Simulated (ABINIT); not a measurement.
# A GW chain in ABINIT: MoSe2 (P6_3/mmc), part 2 of 2

How does a plane-wave GW calculation on MoSe2 (P6_3/mmc) run from the first input to the gap?

ABINIT 10.8.3; PBE and many-body steps on it, plane waves. Known limits of the many-body steps: not at the basis limit; no spin-orbit coupling; coarse k mesh.

So far. Step 2 (Ground state): The gap is indirect, with the least direct gap 0.48 eV higher. Step 3 (Empty states on the mesh, 3×3×1 mesh, 162 bands): On this mesh the gap is 0.893 eV.

The database entry behind the starting cell has ideal inner coordinates that were not refined, so it need not match the best structure at ambient conditions.

### Step 4. Screening, 3×3×1 mesh, 148 bands, screening to 103.4 eV

The RPA dielectric matrix is built and inverted for each q.

This step: RPA screening on PBE, plane waves, norm-conserving pseudopotentials.

File run.abi:

```
acell 3*1.0 Angstrom
rprim 
  3.287999999975 0.000000000006 0.000000000000
  -1.643999999993 2.847491527619 0.000000000000
  0.000000000000 0.000000000000 12.900000000000
ntypat 2
znucl 42 34
natom 6
typat 1 1 2 2 2 2
xred 
  0.333333333333 0.666666666667 0.250000000000
  0.666666666667 0.333333333333 0.750000000000
  0.333333333333 0.666666666667 0.625000000000
  0.666666666667 0.333333333333 0.125000000000
  0.333333333333 0.666666666667 0.875000000000
  0.666666666667 0.333333333333 0.375000000000
pp_dirpath "pseudos"
pseudos "Mo.upf, Se.upf"
ecut 48
ngkpt 3 3 1
nshiftk 1
shiftk 0 0 0
kptopt 1
chksymbreak 0
istwfk *1
occopt 1
irdwfk 1
optdriver 3
nband 148
ecuteps 3.8
inclvkb 2
awtr 1
symchi 1
indata_prefix "in"
outdata_prefix "out"
tmpdata_prefix "tmp"
```

The run is started by

```
OMP_NUM_THREADS=1 mpirun -n 4 abinit run.abi > log
```

Numbers of over 12 decimals in the logs are rounded to 6 here.

Log:

```text
.Version 10.8.3 of ABINIT. v10.8.2 released Aug 2026.

 Symmetries : space group P6_3/m m c (#194); Bravais hP (primitive hexag.)
[... echo of the input left out ...]
== DATASET  1 ==================================================================
-   mpi_nproc: 4, omp_nthreads: 1 (-1 if OMP is not activated)

--- !DatasetInfo
iteration_state: {dtset: 1, }
dimensions: {natom: 6, nkpt: 3, mband: 148, nsppol: 1, nspinor: 1, nspden: 1, mpw: 12966, }
cutoff_energies: {ecut:  48.0, pawecutdg:  -1.0, }
electrons: {nelect:   1.24000000E+02, charge:   0.00000000E+00, occopt:   1.00000000E+00, tsmear:   1.00000000E-02, }

 SCREENING: Calculation of the susceptibility and dielectric matrices

 Based on a program developped by R.W. Godby, V. Olevano, G. Onida, and L. Reining.
 Incorporated in ABINIT by V. Olevano, G.-M. Rignanese, and M. Torrent.
.Using double precision arithmetic ; gwpc =  8

[... cell and pseudopotentials left out ...]
--------------------------------------------------------------------------------

 ==== K-mesh for the wavefunctions ====
 Number of points in the irreducible wedge :     3
[... list of points left out ...]
 Together with 24 symmetry operations and time-reversal symmetry
 yields     9 points in the full Brillouin Zone.

 ==== Q-mesh for the screening function ====
 Number of points in the irreducible wedge :     3
[... list of points left out ...]
 Together with 24 symmetry operations and time-reversal symmetry
 yields     9 points in the full Brillouin Zone.

 setmesh: FFT mesh size selected  =    24x   24x  100
          total number of points  =        57600

 vcoul_init : cutoff-mode = AUXILIARY_FUNCTION
 q-points for optical limit:   1
     1)      0.000010    0.000020    0.000030

- screening: taking advantage of time-reversal symmetry
- Maximum band index for partially occupied states nbvw = 62
- Remaining bands to be divided among processors   nbcw = 86
- Number of bands treated by each node ~21

 Number of electrons calculated from density =  124.0000; Expected =  124.0000
 average of density, n =  0.152139
 r_s =    1.1620
 omega_plasma =   37.6250 [eV]

 calculating chi0 at frequencies [eV] :
  1    0.000000E+00    0.000000E+00
  2    0.000000E+00    3.762497E+01

--------------------------------------------------------------------------------
  q-point number  1        q = ( 0.000000, 0.000000, 0.000000) [r.l.u.]
--------------------------------------------------------------------------------
[... chi0 elements left out ...]
 For q-point:  0.000010 0.000020 0.000030
  dielectric constant =  18.7327
  dielectric constant without local fields =  21.0089

  Average fulfillment of the sum rule on Im[epsilon] for q-point    1 :     35.27  [%]
[... wings left out ...]
  q-point number  2        q = ( 0.333333, 0.000000, 0.000000) [r.l.u.]
--------------------------------------------------------------------------------
[... chi0 elements left out ...]
  Average fulfillment of the sum rule on Im[epsilon] for q-point    2 :     33.11  [%]

 [... 1 further q-points ...]
```

Elapsed: 74 s, on 4 MPI ranks of Arm Neoverse V1, shared host; peak memory 1.8 GiB; 4.9 min of CPU time.

This step gave:

| Quantity | Value |
| --- | --- |
| ε∞ with local fields, on this mesh, along the program's q direction | 18.73 |
| the same without local fields | 21.01 |
| plasma frequency | 37.62 eV |
| plane waves in the screening matrix | 291 |

Local fields lower ε∞ by 11 %. On a Γ-centred mesh this coarse the value itself is usually too large, while a short band sum pulls it down.

### Step 5. Self-energy, 3×3×1 mesh, 148 bands, screening to 103.4 eV

The self-energy is evaluated for the states that the input lists, and the levels follow from it, in one-shot runs by the linearised quasiparticle equation.

This step: G0W0 on PBE, plane waves, norm-conserving pseudopotentials.

run.abi: that of step 4 with these lines changed.

```diff
@@ -27,8 +27,17 @@
 irdwfk 1
-optdriver 3
+optdriver 4
 nband 148
+gwcalctyp 0
+ecutsigx 48
+symsigma 1
+nkptgw 2
+kptgw 
+  0.0000000000 0.0000000000 0.0000000000
+  0.3333333333 0.3333333333 0.0000000000
+bdgw 
+  61 64
+  61 64
 ecuteps 3.8
-inclvkb 2
-awtr 1
-symchi 1
+irdscr 1
+ppmodel 1
 indata_prefix "in"
```

Log:

```text
.Version 10.8.3 of ABINIT. v10.8.2 released Aug 2026.

 Symmetries : space group P6_3/m m c (#194); Bravais hP (primitive hexag.)
[... echo of the input left out ...]
== DATASET  1 ==================================================================
-   mpi_nproc: 4, omp_nthreads: 1 (-1 if OMP is not activated)

--- !DatasetInfo
iteration_state: {dtset: 1, }
dimensions: {natom: 6, nkpt: 3, mband: 148, nsppol: 1, nspinor: 1, nspden: 1, mpw: 12966, }
cutoff_energies: {ecut:  48.0, pawecutdg:  -1.0, }
electrons: {nelect:   1.24000000E+02, charge:   0.00000000E+00, occopt:   1.00000000E+00, tsmear:   1.00000000E-02, }

 SIGMA: Calculation of the GW corrections

 Based on a program developped by R.W. Godby, V. Olevano, G. Onida, and L. Reining.
 Incorporated in ABINIT by V. Olevano, G.-M. Rignanese, and M. Torrent.
.Using double precision arithmetic ; gwpc =  8

[... cell and pseudopotentials left out ...]
--------------------------------------------------------------------------------

 ==== K-mesh for the wavefunctions ====
 Number of points in the irreducible wedge :     3
[... list of points left out ...]
 Together with 24 symmetry operations and time-reversal symmetry
 yields     9 points in the full Brillouin Zone.

 ==== Q-mesh for screening function ====
 Number of points in the irreducible wedge :     3
[... list of points left out ...]
 Together with 24 symmetry operations and time-reversal symmetry
 yields     9 points in the full Brillouin Zone.

 vcoul_init : cutoff-mode = AUXILIARY_FUNCTION
 q-points for optical limit:   1
     1)      0.000010    0.000020    0.000030
 setmesh: FFT mesh size selected  =    36x   36x  160
          total number of points  =       207360

 Number of electrons calculated from density =  124.0000; Expected =  124.0000
 average of density, n =  0.152139
 r_s =    1.1620
 omega_plasma =   37.6250 [eV]

 === KS Band Gaps ===
  >>>> For spin  1
   Minimum direct gap =   1.3759 [eV], located at k-point      :   0.3333  0.3333  0.0000
   Fundamental gap    =   0.8933 [eV], Top of valence bands at :   0.0000  0.0000  0.0000
                                       Bottom of conduction at :   0.3333  0.3333  0.0000
 SIGMA fundamental parameters:
 PLASMON POLE MODEL  1
 number of plane-waves for SigmaX                12965
 number of plane-waves for SigmaC and W            291
 number of plane-waves for wavefunctions         12965
 number of bands                                   148
 number of independent spin polarizations            1
 number of spinorial components                      1
 number of k-points in IBZ                           3
 number of q-points in IBZ                           3
 number of symmetry operations                      24
 number of k-points in BZ                            9
 number of q-points in BZ                            9
 number of frequencies for dSigma/dE                 9
 frequency step for dSigma/dE [eV]                0.25
 number of omega for Sigma on real axis              0
 max omega for Sigma on real axis  [eV]           0.00
 zcut for avoiding poles [eV]                     0.10

 EPSILON^-1 parameters (SCR file):
 dimension of the eps^-1 matrix on file            291
 dimension of the eps^-1 matrix used               291
 number of plane-waves for wavefunctions         12965
 number of bands                                   148
 number of q-points in IBZ                           3
 number of frequencies                               2
 number of real frequencies                          1
 number of imag frequencies                          1

 matrix elements of self-energy operator (all in [eV])

 Perturbative Calculation

--- !SelfEnergy_ee
iteration_state: {dtset: 1, }
kpoint     : [   0.000,    0.000,    0.000, ]
spin       : 1
KS_gap     :    2.414
QP_gap     :    2.901
Delta_QP_KS:    0.486
data: !SigmaeeData |
     Band     E0 <VxcDFT>   SigX SigC(E0)      Z dSigC/dE  Sig(E)    E-E0       E
       61   8.363 -14.845 -17.268   2.512   0.801  -0.248 -14.774   0.071   8.434
       62   9.239 -16.940 -17.760   1.433   0.787  -0.271 -16.457   0.482   9.721
       63  11.653 -16.438 -11.846  -3.376   0.796  -0.257 -15.470   0.968  12.622
       64  11.653 -16.438 -11.846  -3.376   0.796  -0.257 -15.470   0.968  12.622

--- !SelfEnergy_ee
iteration_state: {dtset: 1, }
kpoint     : [   0.333,    0.333,    0.000, ]
spin       : 1
KS_gap     :    1.376
QP_gap     :    1.945
Delta_QP_KS:    0.569
data: !SigmaeeData |
     Band     E0 <VxcDFT>   SigX SigC(E0)      Z dSigC/dE  Sig(E)    E-E0       E
       61   8.583 -16.294 -17.494   1.744   0.786  -0.273 -15.866   0.427   9.010
       62   8.756 -16.800 -17.932   1.754   0.785  -0.274 -16.311   0.488   9.244
       63  10.132 -17.558 -12.754  -3.451   0.781  -0.280 -16.501   1.057  11.189
       64  10.132 -17.558 -12.754  -3.451   0.781  -0.280 -16.501   1.057  11.189

== END DATASET(S) ==============================================================
================================================================================

 -outvars: echo values of variables after computation  --------
           etotal      0.0000000000E+00
            nband         148
             nkpt           3
          spgroup         194
 [... the other variables as echoed above ...]

 Calculation completed.
```

It took 13 s on 4 MPI ranks; peak memory 1.5 GiB.

This step gave:

* G0W0 gap on the points computed: 1.468 eV
* starting gap on the mesh: 0.8933 eV
* k of the valence top: 0, 0, 0
* k of the conduction bottom: 0.3333, 0.3333, 0
* Z at the valence top: 0.787
* Z at the conduction bottom: 0.781
* least direct G0W0 gap on the computed points: 1.945 eV

The gap on the mesh goes from 0.89 eV to 1.47 eV, a correction of +0.57 eV.

Limits: finite bands, cutoff and mesh; no spin-orbit coupling; coarse k mesh. v1 is the top filled band, c1 the lowest empty one. Levels before and after the correction, in eV, zero at the valence-band top of each column:

```tsv
	conduction bottom	valence top
Kohn-Sham	0.89	0.00
G0W0	1.47	0.00
```

```tsv
	level	energy (eV)
Kohn-Sham	Γ v2	-0.875
Kohn-Sham	Γ v1	0.000
Kohn-Sham	Γ c1-c2	2.414
Kohn-Sham	(0.333 0.333 0) v2	-0.656
Kohn-Sham	(0.333 0.333 0) v1	-0.482
Kohn-Sham	(0.333 0.333 0) c1-c2	0.893
G0W0	Γ v2	-1.287
G0W0	Γ v1	0.000
G0W0	Γ c1-c2	2.901
G0W0	(0.333 0.333 0) v2	-0.711
G0W0	(0.333 0.333 0) v1	-0.477
G0W0	(0.333 0.333 0) c1-c2	1.468
```

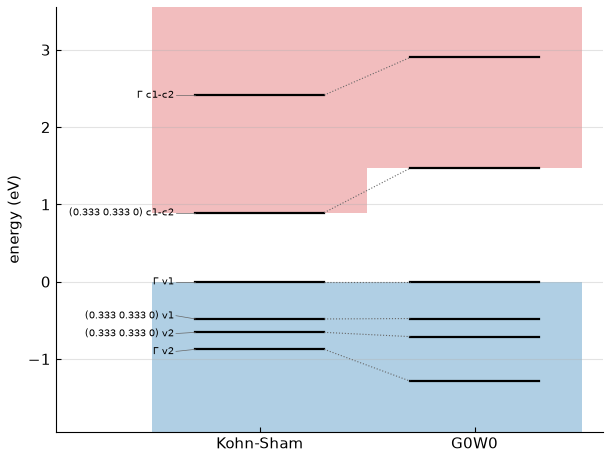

Levels before and after the correction. Shaded: valence and conduction bands.

### Step 6. Where the time went

Times are wall times on the hardware named with each run, good to a factor of about two.

```tsv
step	time	share	memory (GiB)
ground state	3.6 min	53 %	0.69
empty states on the mesh	1.7 min	25 %	0.38
screening	74 s	18 %	1.8
self-energy	13 s	3 %	1.5
```

### Step 7. Summary of results

```json
{
 "PBE gap": "0.89 eV, indirect",
 "G0W0 gap on the mesh": "1.47 eV",
 "GW settings": "3×3×1 mesh, 148 bands, screening to 103.4 eV, Godby-Needs plasmon pole",
 "known limits": "not at the basis limit; no spin-orbit coupling; coarse k mesh"
}
```

In words: G0W0 moves the gap on the mesh from 0.89 eV to 1.47 eV (+0.57 eV), with Z of 0.79 and 0.78 at the edges. Local fields lower the RPA ε∞ on this mesh from 21.01 to 18.73; a Γ-centred mesh this coarse tends to raise both, most where the direct gap is narrow, while a short band sum lowers them. Only 2 of the mesh's irreducible points were corrected, so a valley elsewhere could overtake. The dearest step here is «ground state». Bands and cutoff are finite, so the gap is not at the basis limit. The miss can reach some tenths of an eV and take either sign; the mesh is an error of its own. In the G0W0 run levels were corrected at 2 k points alone, so a gap called «on the mesh» is the least over those, and an edge elsewhere would be missed. The 3×3×1 mesh is coarse for this cell, which bears on the long-range parts of exchange and screening. The many-body steps are scalar-relativistic: spin-orbit coupling is not in them.

[Paths, hosts, dates, memory and timing lines, banners, echoed tables and standing remarks are left out of the program output.]

[Logs are printed without paths, hosts, clocks, repeated set-up lines and the standing remarks that a program may print on its own settings, such as how far it seeks lower states.]

[Runs of the session that timed out or met a known fault of the program may be left out.]

[Hosts, paths, dates, database ids (printed as entryN), source tags and the programs' standing remarks are cut or masked in the printed files.]

[G0W0 gaps are taken among the corrected bands and points alone; a level outside them can change the order at an edge.]

[Where the unnamed code stands beside ABINIT at settings called matched, ABINIT's density can come from a denser mesh and the files from another edition; pairs whose starting gaps differed by over 0.03 eV were left out, so agreement reads better than it is.]
